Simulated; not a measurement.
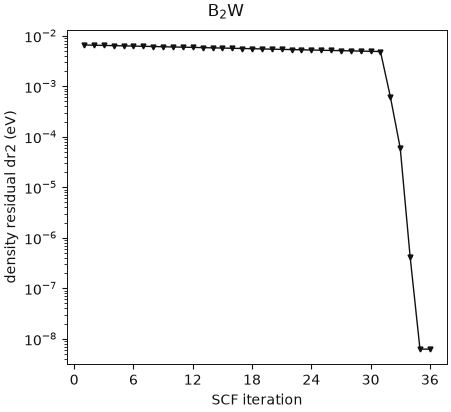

The plot shows the SCF iterations of a calculation: density residual dr2. The starting density is a sum of atomic densities corrected by a trained network.

B₂W (3 atoms in the cell), run with an electronic-structure code.

```
crystal:
  lattice:
    - [3.0198131329, 0.0, 0.0]
    - [-1.5099065665, 2.6152348877, 0.0]
    - [0.0, 0.0, 3.3659608725]
  atoms:
    - { symbol: B, position: [0.3333333333, 0.6666666667, 0.5] }
    - { symbol: B, position: [0.6666666667, 0.3333333333, 0.5] }
    - { symbol: W, position: [0.0, 0.0, 0.0] }
basis:
  ecutwfc: 420
kpoints:
  mp_grid: { grid: [18, 18, 12] }
hamiltonian:
  xc: pbe
scf:
  occupations: { method: gaussian, width: 0.1 }
  mixing: { algorithm: anderson, beta: 0.005, ndim: 1 }
  max_iter: 60
output:
  forces: true
  eigenvalues: true
  stress: true
```

Run as:
```bash
dft run input.yaml --threads 4 --pin off --max-ram 10240MiB --backend cpu --events-out ev --progress --plain --runs-dir out
```

Question: How did this run end?

Answer: It converged, after 36 iterations. Up to iteration 31 density mixing fails to converge: the residual only creeps down, by about 1 % a step, and is still near 5 × 10⁻³. After iteration 31 the program gave up density mixing and went on by direct minimisation of the free energy, which closed the SCF. From the first spectrum the program read the system as a metal and chose the Kerker preconditioner.

Question: Read the residual at the first and at the last step drawn.

Answer: It starts near 7 × 10⁻³ and ends near 6 × 10⁻⁹ eV.

Question: Is anything amiss with this input?

Answer: The input holds an odd setting (mixing far too weak). The SCF closed; whether the result suffers can't be told from this run alone.

The run behind this (3 atoms in its input) took 7 s on 4 threads of Arm Neoverse V2, with a peak memory of 0.53 GiB. The host was shared with other jobs. The program was a development build.
